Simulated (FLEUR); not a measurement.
# Collinear magnetic orders of NaMnCl3 with FLEUR

Does NaMnCl3 prefer parallel or opposed moments?

Program: FLEUR MaX-R8.1. Level of theory: PBE with U = 4 eV on Mn d; all-electron FLAPW, Dirac cores, scalar-relativistic bands. Results are calculated unless marked as measured.

## 1. The starting structure

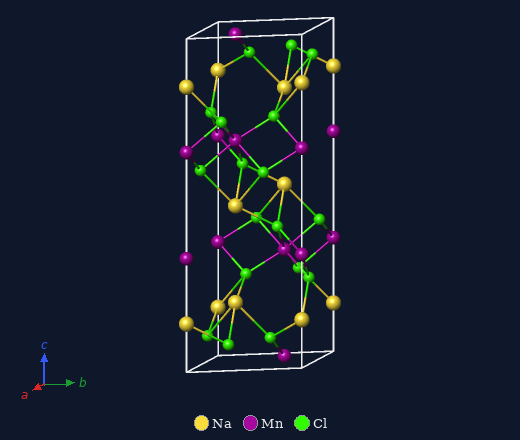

The starting structure, seen slightly off an axis (sodium yellow, manganese purple, chlorine green). This picture shows the conventional cell, with its axes. Bonds to atoms that aren't drawn are left out. Some periodic images of atoms are drawn too.

Structure file:

```xyz
10
Lattice="3.2955 1.9027 6.2090 -3.2955 1.9027 6.2090 0.0000 -3.8053 6.2090" Properties=species:S:1:pos:R:3 pbc="T T T"
Na    0.0000    0.0000    2.6991
Na    0.0000    0.0000   15.9279
Mn    0.0000    0.0000    6.3462
Mn    0.0000    0.0000   12.2808
Cl   -0.8829    1.9626    7.6563
Cl   -1.2582   -1.7459    7.6563
Cl    2.1411   -0.2167    7.6563
Cl    0.8829   -1.9626   10.9707
Cl    1.2582    1.7459   10.9707
Cl   -2.1411    0.2167   10.9707
```

## 2. Start 1: ferro ++

The parallel start comes first: it shows whether parallel moments hold. A Hubbard U acts on the open shell, since semilocal functionals spread its electrons too much.

inpgen writes inp.xml from crystal.txt; cutoffs, mixing, functional, smearing and local orbitals are then set in the file. The k list default-1 (kpts.xml, not shown) is a Γ-centred 4×4×4 mesh; where the ranks do not divide the number of points, some are split in two of half the weight.

The input, inp.xml:

```
<?xml version="1.0" encoding="UTF-8" standalone="no"?>
<fleurInput fleurInputVersion="0.39">
   <comment>
      NaMnCl3
   </comment>
   <calculationSetup>
      <cutoffs Kmax="4.1" Gmax="12.3" GmaxXC="12.3" numbands="0"/>
      <scfLoop itmax="120" minDistance="0.0001" maxIterBroyd="15" imix="Anderson" alpha="0.05" precondParam="0.0" spinf="2.0" sdNocoIR="T"/>
      <coreElectrons ctail="T" frcor="F" kcrel="0" coretail_lmax="0"/>
      <xcFunctional name="pbe" relativisticCorrections="F"/>
      <magnetism jspins="2"/>
      <soc l_soc="F" theta="0.0" phi="0.0" spav="F"/>
      <expertModes spex="0" secvar="F"/>
      <geometryOptimization l_f="F" forcealpha="1.0" forcemix="BFGS" epsdisp="0.00001" epsforce="0.00001"/>
      <ldaU l_linMix="F" mixParam="0.05" spinf="1.0"/>
   </calculationSetup>
   <cell>
      <bzIntegration valenceElectrons="90.0" mode="hist" fermiSmearingEnergy="0.00183747">
         <kPointListSelection listName="default-1"/>
         <xi:include xmlns:xi="http://www.w3.org/2001/XInclude" href="kpts.xml"> </xi:include>
      </bzIntegration>
      <xi:include xmlns:xi="http://www.w3.org/2001/XInclude" href="sym.xml"> </xi:include>
      <bulkLattice scale="1.0">
         <bravaisMatrix>
            <row-1>    6.2275924436004022     3.5955021737185451    11.7333095076413993</row-1>
            <row-2>   -6.2275924436004022     3.5955021737185451    11.7333095076413993</row-2>
            <row-3>    0.0000000000000000    -7.1910043474181924    11.7333095076413993</row-3>
         </bravaisMatrix>
      </bulkLattice>
   </cell>
   <atomSpecies>
      <species name="Sodium (Na)" element="Na" atomicNumber="11">
         <mtSphere radius="2.8" gridPoints="925" logIncrement="0.012"/>
         <atomicCutoffs lmax="10" lnonsphr="8"/>
         <electronConfig flipSpins="F">
            <coreConfig>(1s1/2)</coreConfig>
            <valenceConfig>(2s1/2) (2p1/2) (2p3/2) (3s1/2)</valenceConfig>
            <stateOccupation state="(3s1/2)" spinUp="0.500000" spinDown="0.500000"/>
         </electronConfig>
         <energyParameters s="3" p="3" d="3" f="4"/>
         <lo type="SCLO" l="0" n="2" eDeriv="0"/>
         <lo type="SCLO" l="1" n="2" eDeriv="0"/>
      </species>
      <species name="Manganese 4.501" element="Mn" atomicNumber="25">
         <mtSphere radius="2.8" gridPoints="925" logIncrement="0.013"/>
         <atomicCutoffs lmax="10" lnonsphr="8"/>
         <electronConfig flipSpins="F">
            <coreConfig>(1s1/2) (2s1/2) (2p1/2) (2p3/2)</coreConfig>
            <valenceConfig>(3s1/2) (3p1/2) (3p3/2) (4s1/2) (3d3/2) (3d5/2)</valenceConfig>
            <stateOccupation state="(3d3/2)" spinUp="1.7505" spinDown="0.2495"/>
            <stateOccupation state="(3d5/2)" spinUp="3.0" spinDown="0.0"/>
         </electronConfig>
         <energyParameters s="4" p="4" d="3" f="4"/>
         <ldaU l="2" U="4.0" J="0.0" l_amf="F"/>
         <lo type="SCLO" l="0" n="3" eDeriv="0"/>
         <lo type="SCLO" l="1" n="3" eDeriv="0"/>
      </species>
      <species name="Chlorine (Cl)" element="Cl" atomicNumber="17">
         <mtSphere radius="1.83" gridPoints="605" logIncrement="0.019"/>
         <atomicCutoffs lmax="8" lnonsphr="6"/>
         <electronConfig flipSpins="F">
            <coreConfig>(1s1/2) (2s1/2) (2p1/2) (2p3/2)</coreConfig>
            <valenceConfig>(3s1/2) (3p1/2) (3p3/2)</valenceConfig>
            <stateOccupation state="(3p1/2)" spinUp="0.833333" spinDown="0.833333"/>
            <stateOccupation state="(3p3/2)" spinUp="1.666667" spinDown="1.666667"/>
         </electronConfig>
         <energyParameters s="3" p="3" d="3" f="4"/>
      </species>
   </atomSpecies>
   <atomGroups>
      <atomGroup species="Sodium (Na)">
         <relPos label="                   1">.1449000000 .1449000000 .1449000000</relPos>
         <relPos label="                   2">-.1449000000 -.1449000000 -.1449000000</relPos>
         <force calculate="T" relaxXYZ="TTT"/>
      </atomGroup>
      <atomGroup species="Manganese 4.501">
         <relPos label="                   3">.3407000000 .3407000000 .3407000000</relPos>
         <relPos label="                   4">-.3407000000 -.3407000000 -.3407000000</relPos>
         <force calculate="T" relaxXYZ="TTT"/>
      </atomGroup>
      <atomGroup species="Chlorine (Cl)">
         <relPos label="                   5">.4490000000 -.2831000000 .0672000000</relPos>
         <relPos label="                   6">.0672000000 .4490000000 -.2831000000</relPos>
         <relPos label="                   7">-.2831000000 .0672000000 .4490000000</relPos>
         <relPos label="                   8">-.4490000000 .2831000000 -.0672000000</relPos>
         <relPos label="                   9">-.0672000000 -.4490000000 .2831000000</relPos>
         <relPos label="                  10">.2831000000 -.0672000000 -.4490000000</relPos>
         <force calculate="T" relaxXYZ="TTT"/>
      </atomGroup>
   </atomGroups>
   <output dos="F" band="F" slice="F">
      <bandDOS minEnergy="-.5*Htr" maxEnergy="0.5*Htr" sigma="0.015" storeEVData="T"/>
      <plotting iplot="0" polar="F">
         <plot TwoD="T" vec1="  1.0  0.0  0.0" vec2="  0.0  1.0  0.0" vec3="  0.0  0.0  1.0" zero="  0.0  0.0  0.0" file="plot"/>
      </plotting>
      <moessbauerParams electricFieldGradient="F" isomerShift="F" coreHyperfine="F" valenceHyperfine="F"/>
   </output>
</fleurInput>
```

The input, crystal.txt:

```
NaMnCl3
&input film=F cartesian=F /
3.29549999999  1.90265781211  6.20900000000
-3.29549999999  1.90265781211  6.20900000000
0.00000000000  -3.80531562421  6.20900000000
1.8897261246
1.0 1.0 1.0

10
11 0.14490000000  0.14490000000  0.14490000000
11 0.85510000000  0.85510000000  0.85510000000
25 0.34070000000  0.34070000000  0.34070000000 : 4.501
25 0.65930000000  0.65930000000  0.65930000000 : 4.501
17 0.44900000000  0.71690000000  0.06720000000
17 0.06720000000  0.44900000000  0.71690000000
17 0.71690000000  0.06720000000  0.44900000000
17 0.55100000000  0.28310000000  0.93280000000
17 0.93280000000  0.55100000000  0.28310000000
17 0.28310000000  0.93280000000  0.55100000000

&kpt div1=4 div2=4 div3=4 gamma=T /
```

Started as:

```
$ OMP_NUM_THREADS=1 inpgen -f crystal.txt > inpgen.log  # inp.xml is then edited as shown
$ OMP_NUM_THREADS=1 mpirun -n 4 fleur_MPI > fleur.log
```

The log of the run:

```text
Welcome to FLEUR        (www.flapw.de)
      MaX-Release 8.1          (www.max-centre.eu)

 ========== k-point set info ==========
 Selected k-point list: default-1
 k-point list type: mesh
 0 x 0 x 0
 Number of k points: 16

 ------------Calculation Setup---------------------------
 Number of MPI-tasks      :            4
 Number of PE/node        :            4
 Number of OMP-threads    :            1
 k-points in parallel     :            4
 pe's per k-point         :            1
 No of k-point loops      :            4
 Eigenvalue solver        :       lapack
 Number of basis functions:         1906
 Approximate size of matrices (H+S) per k-point:         0.054 GB
 --------------------------------------------------------
 no density matrix found ... skipping LDA+U
 Reset of history
 Iteration:     1   Distance:       5.62394818 me/bohr^3
 Iteration:     2   Distance:       5.32831391 me/bohr^3
 Iteration:     3   Distance:       4.91526295 me/bohr^3
 Iteration:     4   Distance:       2.54160419 me/bohr^3
 Iteration:     5   Distance:       0.91577665 me/bohr^3
 Iteration:     6   Distance:       0.82644939 me/bohr^3
 Iteration:     7   Distance:       0.21472593 me/bohr^3
 Iteration:     8   Distance:       0.15202598 me/bohr^3
 Iteration:     9   Distance:       0.05149352 me/bohr^3
 Iteration:    10   Distance:       0.01515718 me/bohr^3
 Iteration:    11   Distance:       0.01274357 me/bohr^3
 Iteration:    12   Distance:       0.00331924 me/bohr^3
 Iteration:    13   Distance:       0.00307626 me/bohr^3
 Iteration:    14   Distance:       0.00098715 me/bohr^3
 Iteration:    15   Distance:       0.00032374 me/bohr^3
 Iteration:    16   Distance:       0.00022826 me/bohr^3
 Iteration:    17   Distance:       0.00021606 me/bohr^3
 Iteration:    18   Distance:       0.00009758 me/bohr^3

 ********************************************************************
 Run finished successfully
 Stop message:
   all done
 ********************************************************************

--- out.xml (last complete iteration) ---
<iteration numberForCurrentRun="   18" overallNumber="   18">
         [... left out ...]
         <bandgap value="4.2471944040" units="eV"/>
         <sumValenceSingleParticleEnergies value="-54.1086312421" units="Htr"/>
         <FermiEnergy value="0.0469755824" units="Htr"/>
         <valenceDensity>
            <mtCharges spin="1">
               <mtCharge atomType="1" total="4.1967601" s="1.0607434" p="3.0710048" d="0.0449224" f="0.0140862"/>
               <mtCharge atomType="2" total="9.4916493" s="1.2092857" p="3.2531976" d="4.9650780" f="0.0453156"/>
               <mtCharge atomType="3" total="2.2559334" s="0.7125469" p="1.5377885" d="0.0050807" f="0.0004345"/>
            </mtCharges>
            <mtCharges spin="2">
               <mtCharge atomType="1" total="4.1893366" s="1.0582928" p="3.0682349" d="0.0433908" f="0.0136177"/>
               <mtCharge atomType="2" total="4.7310576" s="1.1645750" p="3.2168228" d="0.2849852" f="0.0451403"/>
               <mtCharge atomType="3" total="2.2243733" s="0.7087721" p="1.5134207" d="0.0020370" f="0.0001260"/>
            </mtCharges>
            <spinDependentCharge spin="1" total="50.0000000" interstitial="9.0875808" mtSpheres="40.9124192"/>
            <spinDependentCharge spin="2" total="40.0000000" interstitial="8.8129718" mtSpheres="31.1870282"/>
            <totalCharge value="90.0000000000"/>
         </valenceDensity>
         [... left out ...]
         <allElectronCharges>
            <spinDependentCharge spin="1" total="92.0000000" interstitial="9.0882971" mtSpheres="82.9117029"/>
            <spinDependentCharge spin="2" total="82.0000000" interstitial="8.8136874" mtSpheres="73.1863126"/>
            <totalCharge value="173.9999999774"/>
         </allElectronCharges>
         <magneticMomentsInMTSpheres units="muBohr">
            <globalMagMoment atomType="1" vec="0.00000   0.00000   0.00742"/>
            <localMagMoment atomType="1" vec="0.00000   0.00000   0.00742"/>
            <globalMagMoment atomType="2" vec="0.00000   0.00000   4.76059"/>
            <localMagMoment atomType="2" vec="0.00000   0.00000   4.76059"/>
            <globalMagMoment atomType="3" vec="0.00000   0.00000   0.03156"/>
            <localMagMoment atomType="3" vec="0.00000   0.00000   0.03156"/>
         </magneticMomentsInMTSpheres>
         <moessbauerParams unitsHFF="kG" unitsIS="e/bohr^3" unitsEFG="Htr/bohr^2">
         </moessbauerParams>
         <totalEnergy value="    -5411.6390705526" units="Htr">
            <sumOfEigenvalues value="    -3086.9109322377">
               <coreElectrons value="-3032.8023009956"/>
               <valenceElectrons value="-54.1086312421"/>
            </sumOfEigenvalues>
            <densityCoulombPotentialIntegral value="-8149.7254497329"/>
            <densityEffectivePotentialIntegral value="-8541.7302138289"/>
            <chargeDenXCDenIntegral value="-302.9003724915"/>
            <FockExchangeEnergyValence value="0.0000000000"/>
            <FockExchangeEnergyCore value="0.0000000000"/>
            <atomTypeDependentContributions atomType="1">
               <electronNucleiInteractionDifferentMTs value="389.2801645845"/>
               <MadelungTerm value="-4.5819386240"/>
            </atomTypeDependentContributions>
            <atomTypeDependentContributions atomType="2">
               <electronNucleiInteractionDifferentMTs value="2765.0301914463"/>
               <MadelungTerm value="-10.5952774037"/>
            </atomTypeDependentContributions>
            <atomTypeDependentContributions atomType="3">
               <electronNucleiInteractionDifferentMTs value="3251.1584552612"/>
               <MadelungTerm value="-68.7781307949"/>
            </atomTypeDependentContributions>
            <dftUCorrection value="-0.7289033288"/>
            <tkbTimesEntropy value="0.0000000000"/>
            <freeEnergy value="-5411.6390705526"/>
            <extrapolationTo0K value="-5411.6390705526"/>
         </totalEnergy>
         <ldaUDensityMatrix>
            <densityMatrixFor spin="1" atomType="2" uIndex="1" l="2" U="4.00000000" J="0.00000000">
               (+0.99050,+0.00000) (+0.00000,+0.00000) (+0.00000,+0.00000) (-0.02022,+0.00155) (+0.00000,+0.00000)
               (+0.00000,+0.00000) (+1.00431,+0.00000) (+0.00000,+0.00000) (+0.00000,+0.00000) (+0.02022,-0.00155)
               (+0.00000,+0.00000) (+0.00000,+0.00000) (+0.97544,+0.00000) (+0.00000,+0.00000) (+0.00000,+0.00000)
               (-0.02022,-0.00155) (+0.00000,+0.00000) (+0.00000,+0.00000) (+1.00431,+0.00000) (+0.00000,+0.00000)
               (+0.00000,+0.00000) (+0.02022,+0.00155) (+0.00000,+0.00000) (+0.00000,+0.00000) (+0.99050,+0.00000)
            </densityMatrixFor>
            <densityMatrixFor spin="2" atomType="2" uIndex="1" l="2" U="4.00000000" J="0.00000000">
               (+0.05220,+0.00000) (+0.00000,+0.00000) (+0.00000,+0.00000) (-0.04249,+0.00360) (+0.00000,+0.00000)
               (+0.00000,+0.00000) (+0.08019,+0.00000) (+0.00000,+0.00000) (+0.00000,+0.00000) (+0.04249,-0.00360)
               (+0.00000,+0.00000) (+0.00000,+0.00000) (+0.02020,+0.00000) (+0.00000,+0.00000) (+0.00000,+0.00000)
               (-0.04249,-0.00360) (+0.00000,+0.00000) (+0.00000,+0.00000) (+0.08019,+0.00000) (+0.00000,+0.00000)
               (+0.00000,+0.00000) (+0.04249,+0.00360) (+0.00000,+0.00000) (+0.00000,+0.00000) (+0.05220,+0.00000)
            </densityMatrixFor>
         </ldaUDensityMatrix>
         <ldaUDensityMatrixConvergence>
            <distance spin="1" distance="0.000002"/>
            <distance spin="2" distance="0.000004"/>
         </ldaUDensityMatrixConvergence>
         <densityConvergence units="me/bohr^3">
            <chargeDensity spin="1" distance="0.0000589895"/>
            <chargeDensity spin="2" distance="0.0000666073"/>
            <overallChargeDensity distance="0.0000794392"/>
            <spinDensity distance="0.0000975807"/>
         </densityConvergence>
      </iteration>
```

It took 6.4 min on 4 MPI ranks of Arm Neoverse V1, shared host; peak memory 1 GiB; 26 min of CPU time.

Spin moment in the muffin-tin sphere by atom:

| atom | spin moment in the muffin-tin sphere (μB) |
| --- | --- |
| Na1 | 0.01 |
| Na2 | 0.01 |
| Mn3 | 4.76 |
| Mn4 | 4.76 |
| Cl5 | 0.03 |
| Cl6 | 0.03 |
| Cl7 | 0.03 |
| Cl8 | 0.03 |
| Cl9 | 0.03 |
| Cl10 | 0.03 |

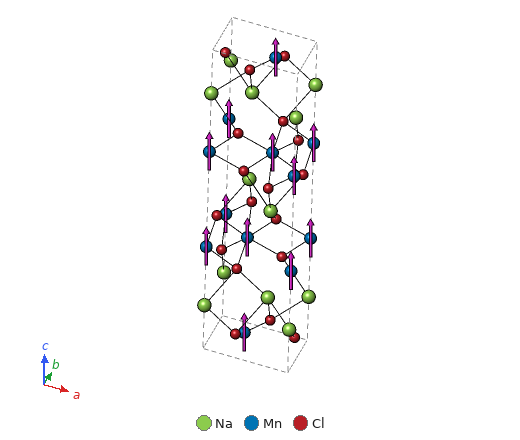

Spin moment in the muffin-tin sphere as arrows, the longest 4.76 μB. Up and down stand for the sign. Arrows give size and sign along the axis of quantisation, drawn up and down the page. Bonds to atoms that aren't drawn are left out. Some periodic images of atoms are drawn too.

This step gave:

| Quantity | Value |
| --- | --- |
| free energy | -147258.2010 eV |
| program's band gap on this mesh (in a metal only a level spacing) | 4.247 eV |
| magnetization | 10 μB |
| final state | ferromagnetic |

After 18 cycles the largest moment stands at 4.76 μB.

(Continued in part 2 of 2.)

[Logs and program files are shortened in this print: banners, set-up blocks, solver, clock and traceback lines can be left out without a mark of their own.]

[Logs are printed without paths, hosts, clocks, repeated set-up lines and the standing remarks that a program may print on its own settings, such as how far it seeks lower states.]

[Hosts, paths, dates, database ids (printed as entryN), source tags and the programs' standing remarks are cut or masked in the printed files.]

[Where a cell is said to come from a database of computed structures, the database is the Materials Project.]
